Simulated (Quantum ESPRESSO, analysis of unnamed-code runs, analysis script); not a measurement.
## Where V_O puts its levels in Al2O3 (R-3c) (Quantum ESPRESSO)

Aim: transition levels and formation energies of V_O in Al2O3 (R-3c), from a cell of 80 host atoms with 1 O taken out.

Main program and level: Quantum ESPRESSO 7.5; Quantum ESPRESSO plane-wave DFT, PBEsol, GBRV 1.5 PBEsol potentials.

## (1) The starting structure

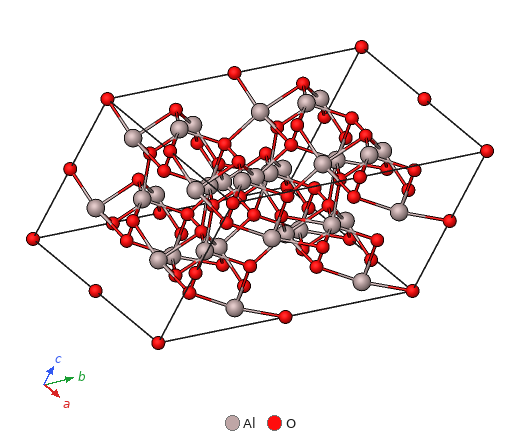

The cell as given, slightly off an axis (aluminium light grey, oxygen red). Bonds to atoms that aren't drawn are left out. Some periodic images of atoms are drawn too.

The cell holds 79 atoms: 32 Al and 47 O. Its edges and angles: a = 10.220 Å, b = 10.220 Å, c = 10.220 Å, α = 55.4°, β = 55.4°, γ = 55.4°. It derives from Al2O3 (space group R-3c). Nearest the centre at fractional (0.625, 0.278, 0.472): Al2 at 1.85 Å, Al41 at 1.85 Å, Al52 at 1.96 Å, Al53 at 1.96 Å, O79 at 2.52 Å, O16 at 2.52 Å, O57 at 2.61 Å, O18 at 2.61 Å.

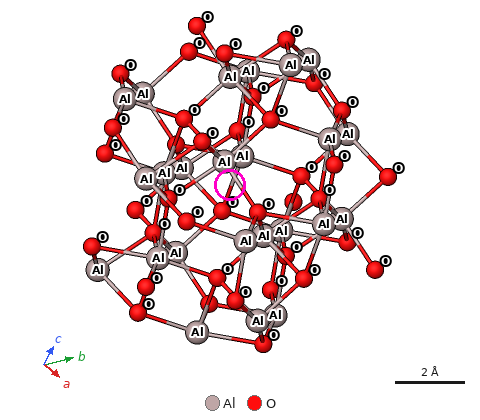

The atoms within 5 Å of the centre. A ring marks the centre wherever it is empty.

Coordinates:

```
CELL_PARAMETERS angstrom
4.74652 2.74041 8.62548
-4.74652 2.74041 8.62548
0.00000 -5.48081 8.62548
ATOMIC_POSITIONS crystal
Al 0.32397 0.32397 0.32397
Al 0.42603 0.42603 0.42603
Al 0.07397 0.07397 0.07397
Al 0.17603 0.17603 0.17603
O 0.22198 0.02802 0.37500
O 0.47198 0.12500 0.27802
O 0.02802 0.37500 0.22198
O 0.37500 0.22198 0.02802
O 0.12500 0.27802 0.47198
O 0.27802 0.47198 0.12500
Al 0.32397 0.32397 0.82397
Al 0.42603 0.42603 0.92603
Al 0.07397 0.07397 0.57397
Al 0.17603 0.17603 0.67603
O 0.22198 0.02802 0.87500
O 0.47198 0.12500 0.77802
O 0.02802 0.37500 0.72198
O 0.37500 0.22198 0.52802
O 0.12500 0.27802 0.97198
O 0.27802 0.47198 0.62500
Al 0.32397 0.82397 0.32397
Al 0.42603 0.92603 0.42603
Al 0.07397 0.57397 0.07397
Al 0.17603 0.67603 0.17603
O 0.22198 0.52802 0.37500
O 0.47198 0.62500 0.27802
O 0.02802 0.87500 0.22198
O 0.37500 0.72198 0.02802
O 0.12500 0.77802 0.47198
O 0.27802 0.97198 0.12500
Al 0.32397 0.82397 0.82397
Al 0.42603 0.92603 0.92603
Al 0.07397 0.57397 0.57397
Al 0.17603 0.67603 0.67603
O 0.22198 0.52802 0.87500
O 0.47198 0.62500 0.77802
O 0.02802 0.87500 0.72198
O 0.37500 0.72198 0.52802
O 0.12500 0.77802 0.97198
O 0.27802 0.97198 0.62500
Al 0.82397 0.32397 0.32397
Al 0.92603 0.42603 0.42603
Al 0.57397 0.07397 0.07397
Al 0.67603 0.17603 0.17603
O 0.72198 0.02802 0.37500
O 0.97198 0.12500 0.27802
O 0.52802 0.37500 0.22198
O 0.87500 0.22198 0.02802
O 0.77802 0.47198 0.12500
Al 0.82397 0.32397 0.82397
Al 0.92603 0.42603 0.92603
Al 0.57397 0.07397 0.57397
Al 0.67603 0.17603 0.67603
O 0.72198 0.02802 0.87500
O 0.97198 0.12500 0.77802
O 0.52802 0.37500 0.72198
O 0.87500 0.22198 0.52802
O 0.62500 0.27802 0.97198
O 0.77802 0.47198 0.62500
Al 0.82397 0.82397 0.32397
Al 0.92603 0.92603 0.42603
Al 0.57397 0.57397 0.07397
Al 0.67603 0.67603 0.17603
O 0.72198 0.52802 0.37500
O 0.97198 0.62500 0.27802
O 0.52802 0.87500 0.22198
O 0.87500 0.72198 0.02802
O 0.62500 0.77802 0.47198
O 0.77802 0.97198 0.12500
Al 0.82397 0.82397 0.82397
Al 0.92603 0.92603 0.92603
Al 0.57397 0.57397 0.57397
Al 0.67603 0.67603 0.67603
O 0.72198 0.52802 0.87500
O 0.97198 0.62500 0.77802
O 0.52802 0.87500 0.72198
O 0.87500 0.72198 0.52802
O 0.62500 0.77802 0.97198
O 0.77802 0.97198 0.62500
```

Screening for the image-charge correction: ε∞ = (3.30, 3.30, 3.26) along x, y and z, ε0 = (9.71, 9.71, 11.85) along x, y and z, from a response run on this crystal (DFPT, PBEsol, ph.x of Quantum ESPRESSO) at that run's own cell.

The relaxed host is scaled by −0.7 % along all axes; the dielectric constants are those of the unstrained host.

The cell's shortest repeat is 9.5 Å.

## (2) Quantum ESPRESSO: the charge states

Each charge needs its own total energy at its own relaxed structure. These runs start from structures relaxed at a lower cutoff in the same cell. A uniform background keeps charged cells neutral.

Method: Quantum ESPRESSO plane-wave DFT, PBEsol, GBRV 1.5 PBEsol potentials. One state in full; the table below says how the others differ.

pw.in reads:

```
&CONTROL
  calculation = 'relax'
  prefix = 'pwscf'
  outdir = './tmp'
  pseudo_dir = './pseudo'
  tprnfor = .true.
  disk_io = 'low'
  nstep = 70
  forc_conv_thr = 0.00097
  etot_conv_thr = 0.0001
/
&SYSTEM
  ibrav = 0
  nat = 79
  ntyp = 2
  ecutwfc = 40
  ecutrho = 324
  nbnd = 192
  occupations = 'fixed'
  tot_charge = 2
  nosym = .true.
/
&ELECTRONS
  conv_thr = 8d-08
  electron_maxstep = 100
  mixing_beta = 0.5
/
&IONS
  ion_dynamics = 'bfgs'
/
ATOMIC_SPECIES
Al    26.9815 al_pbesol_v1.uspp.F.UPF
O     15.9990 o_pbesol_v1.2.uspp.F.UPF
CELL_PARAMETERS angstrom
   4.7465214800    2.7404055066    8.6254806356
  -4.7465214800    2.7404055066    8.6254806356
   0.0000000000   -5.4808110134    8.6254806356
ATOMIC_POSITIONS crystal
Al     0.3218790611    0.3215920891    0.3212676508
Al     0.3973957993    0.4457463874    0.4184228038
[... 13 atom lines left out ...]
O      0.4789226912    0.1300509940    0.7644123803
[... 1 atom line left out ...]
O      0.3800902714    0.2252207820    0.5264705258
[... 22 atom lines left out ...]
Al     0.8531252788    0.3312197524    0.3039063298
[... 3 atom lines left out ...]
O      0.7180765674    0.0367944807    0.3778307661
[... 1 atom line left out ...]
O      0.5283500732    0.3752423241    0.2288103044
[... 4 atom lines left out ...]
Al     0.5680226130    0.0556455694    0.5841438235
Al     0.6823486413    0.1655144964    0.6940242499
[... 2 atom lines left out ...]
O      0.5323402087    0.3718931224    0.7127412479
O      0.8703339804    0.2231991600    0.5243940486
[... 6 atom lines left out ...]
O      0.7222953832    0.5210042521    0.3742563671
[... 14 atom lines left out ...]
O      0.7715373311    0.9852733444    0.6195781852
K_POINTS crystal
1
0.25 0.25 0.25 1.0
```

pp_potential.in reads:

```
&INPUTPP
  prefix = 'pwscf'
  outdir = './tmp'
  filplot = 'potential.dat'
  plot_num = 11
/
&PLOT
  nfile = 1
  filepp(1) = 'potential.dat'
  iflag = 3
  output_format = 6
  fileout = 'potential.cube'
/
```

Command:

```bash
$ OMP_NUM_THREADS=1 mpirun -n 4 pw.x -in pw.in > pw.out
$ OMP_NUM_THREADS=1 mpirun -n 4 pp.x -in pp_potential.in > pp_potential.out
```

What it wrote:

```text
[shortened: banners, details of potentials and solvers, and blank lines are left out]
     one sub-group per band group will be used
     scalapack distributed-memory algorithm (size of sub-group:  2*  2 procs)
     bravais-lattice index     =            0
     lattice parameter (alat)  =      19.3121  a.u.
     unit-cell volume          =    4542.7772 (a.u.)^3
     number of atoms/cell      =           79
     number of atomic types    =            2
     number of electrons       =       376.00
     number of Kohn-Sham states=          192
     kinetic-energy cutoff     =      40.0000  Ry
     charge density cutoff     =     324.0000  Ry
     scf convergence threshold =      8.0E-08
     mixing beta               =       0.5000
     number of iterations used =            8  plain     mixing
     energy convergence thresh.=      1.0E-04
     force convergence thresh. =      9.7E-04
     Exchange-correlation= SLA  PW   PSX  PSC
                           (   1   4  10   8   0   0   0)
     nstep                     =           70
     crystal axes: (cart. coord. in units of alat)
               a(1) = (   0.464457   0.268155   0.844022 )
               a(2) = (  -0.464457   0.268155   0.844022 )
               a(3) = (   0.000000  -0.536309   0.844022 )
     PseudoPot. # 1 for Al read from file:
     al_pbesol_v1.uspp.F.UPF
     Pseudo is Ultrasoft + core correction, Zval =  3.0
[...]
PseudoPot. # 2 for O  read from file:
     o_pbesol_v1.2.uspp.F.UPF
     Pseudo is Ultrasoft + core correction, Zval =  6.0
[...]
atomic species   valence    mass     pseudopotential
     Al                3.00    26.98150     Al( 1.00)
[...]
k = 0.0000 0.0000 0.2962 ( 19404 PWs)   bands (ev):
   -11.5642 -11.0469 -10.6771 -10.6042 -10.5283 -10.5037 -10.4571 -10.4419
[...]
highest occupied, lowest unoccupied level (ev):     7.5667   11.2294
!    total energy              =   -1740.19799915 Ry
     estimated scf accuracy    <          6.1E-09 Ry
[...]
convergence has been achieved in  10 iterations
     Forces acting on atoms (cartesian axes, Ry/au):
     atom    1 type  1   force =     0.00007059    0.00007498    0.00014433
[...]
Total force =     0.010755     Total SCF correction =     0.000092
[...]
number of scf cycles    =   1
     number of bfgs steps    =   0
     energy             new  =   -1740.1979991524 Ry
     new trust radius        =       0.0023731064 bohr
[...]
ATOMIC_POSITIONS (crystal)
Al               0.3218883605        0.3215935191        0.3212657763
[...]
Self-consistent Calculation
[...]
k = 0.0000 0.0000 0.2962 ( 19404 PWs)   bands (ev):
   -11.5630 -11.0455 -10.6750 -10.6023 -10.5260 -10.5021 -10.4547 -10.4407
[...]
highest occupied, lowest unoccupied level (ev):     7.5657   11.2219
!    total energy              =   -1740.19814563 Ry
[...]
convergence has been achieved in   6 iterations
     Forces acting on atoms (cartesian axes, Ry/au):
     atom    1 type  1   force =     0.00007313    0.00005157    0.00002474
[...]
Total force =     0.003287     Total SCF correction =     0.000032
[...]
bfgs converged in   3 scf cycles and   2 bfgs steps
[...]
End of BFGS Geometry Optimization
     Final energy             =   -1740.1981456338 Ry
[...]
ATOMIC_POSITIONS (crystal)
Al               0.3219063964        0.3215895022        0.3212651903
[...]
JOB DONE.
```

The job ended after 2.4 min (4 MPI ranks of Arm Neoverse V2, shared host; peak memory 2.4 GiB).

The runs, on 4 MPI ranks of Arm Neoverse V2, shared host:

```
charge  moment held (μB)                k-points  occupations    outcome  force calls  largest force component (eV/Å)     time
    +2           no spin  one point at (¼, ¼, ¼)        fixed  converged            3                           0.020  2.4 min
     0           no spin  one point at (¼, ¼, ¼)        fixed  converged            3                           0.012  2.4 min
    +1                 1  one point at (¼, ¼, ¼)        fixed  converged            3                           0.019    5 min
```

## (3) Corrections and levels

A charged cell interacts with its periodic copies and the background. The energy of a point charge, screened by the host's static dielectric constant, removes the leading part. The potential at far atoms (Gaussian weight of 0.7 Å), less the host's and less the model's, gives a shift, which enters times the charge.

The host is the defect-free supercell at the same k-points; band edges come from the unit cell, dense mesh. Chemical potentials: Al (fcc) and O (O2 molecule), in the same program.

Quantum ESPRESSO, by state, in eV:

```
charge  moment (μB)  energy over the host, electrons at the valence top  point-charge term  shift at far sites  its spread  correction
    +2            0                                             437.723              0.915              -0.198       0.081       0.518
     0            0                                             443.238              0.000              -0.106       0.019       0.000
    +1            1                                             440.457              0.229              -0.153       0.033       0.076
```

Potentials at atomic sites for charge +2, some of the atoms:

```
atom  distance from the model charge, at the starting site (Å)  potential less the host's (eV)  point-charge model (eV)
 Al2                                                     2.120                          -0.573                   -0.417
 O79                                                     2.412                          -0.128                   -0.253
 O47                                                     2.649                          -0.167                   -0.218
 O46                                                     2.854                          -0.135                   -0.102
Al63                                                     3.559                          -0.040                    0.036
  O7                                                     3.875                          -0.557                    0.073
Al32                                                     4.173                          -0.121                    0.110
Al13                                                     4.312                          -0.001                    0.109
  O8                                                     4.491                          -0.122                    0.124
 O27                                                     4.576                          -0.001                    0.147
 O19                                                     4.729                           0.016                    0.115
 O17                                                     4.798                          -0.035                    0.140
 O69                                                     5.028                          -0.034                    0.152
 O68                                                     5.098                          -0.007                    0.118
Al24                                                     5.258                          -0.030                    0.184
 O75                                                     5.370                          -0.162                    0.152
```

Levels between the charges obtained, the lowest state of each, in eV from the valence top:

```
  level  corrected  uncorrected
(+2/+1)      2.292        2.734
 (+1/0)      2.705        2.781
```

Limit set by the element alone; other compounds of these elements are not counted. Chemical potentials from the elements' reference states: Al 0.00 eV, O -5.16 eV. Formation energies (Al-rich), with the Fermi level at the valence top and at the conduction bottom (gap 6.25 eV):

```
charge  at valence top (eV)  at conduction bottom (eV)  correction included (eV)
    +2                -3.37                       9.12                      0.52
    +1                -1.08                       5.17                      0.08
     0                 1.63                       1.63                      0.00
```

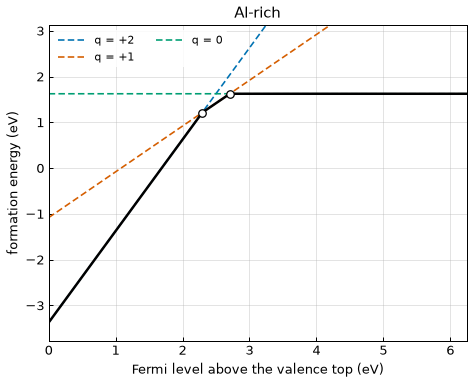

Formation energy against Fermi level; the thick line follows the lowest charge state and circles mark the transition levels.

Limit set by the element alone; other compounds of these elements are not counted. Chemical potentials from the elements' reference states: O 0.00 eV, Al -7.74 eV. Formation energy by charge state (O-rich; gap 6.25 eV):

```
charge  at valence top (eV)  at conduction bottom (eV)  correction included (eV)
    +2                 1.79                      14.28                      0.52
    +1                 4.08                      10.33                      0.08
     0                 6.79                       6.79                      0.00
```

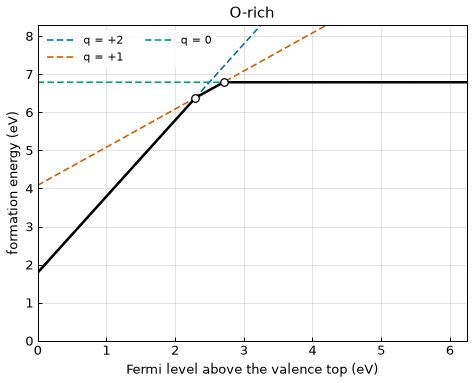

Formation energy against Fermi level; the thick line follows the lowest charge state and circles mark the transition levels.

## (4) Results

| Property | Result |
| --- | --- |
| gap of the host | 6.25 eV |
| level (plus 2/plus 1) | 2.29 eV above the valence top |
| level (plus 1/0) | 2.71 eV above the valence top |
| formation energy at charge plus 2, Fermi level at the valence top, the exchanged atoms from their elements | 1.79 eV |
| formation energy at charge plus 1, Fermi level at the valence top, the exchanged atoms from their elements | 4.08 eV |
| formation energy at charge 0, Fermi level at the valence top, the exchanged atoms from their elements | 6.79 eV |

In words: With Quantum ESPRESSO, V_O has (+2/+1) at 2.29 and (+1/0) at 2.71 eV above the valence top, in a gap of 6.25 eV (charges 0 to +2 were run). The largest correction, 0.518 eV at charge +2, is 0.915 eV from the point charge and -0.397 eV from the shift. The cell is strained by -0.70 % along each axis, and the dielectric constants are those of the unstrained crystal. The potential shift scatters over the far sites; times the charge that is up to 0.16 eV, a measure of how far the corrections hold. Under Al-rich conditions the lowest formation energy of the charges run is negative for Fermi levels from 0.00 to 1.69 eV. The elemental reference is the O2 molecule, taken at 0 K, with no correction of the binding and no zero-point energy. Limits: one k-point off the zone centre stands for the whole zone; PBEsol makes the gap too small and tends to spread out bound carriers.

[Logs are printed without paths, hosts, clocks, repeated set-up lines and the standing remarks that a program may print on its own settings, such as how far it seeks lower states.]

[Hosts, paths, dates, database ids (printed as entryN), source tags and the programs' standing remarks are cut or masked in the printed files.]

[Where a table of states has a column of steps, it counts the stored structures, which are thinned; the runs took as many ionic steps or more.]

[For some hosts the program warned that the k-mesh of the response run may be too coarse for force constants and the static dielectric constant; such warnings are not shown here.]
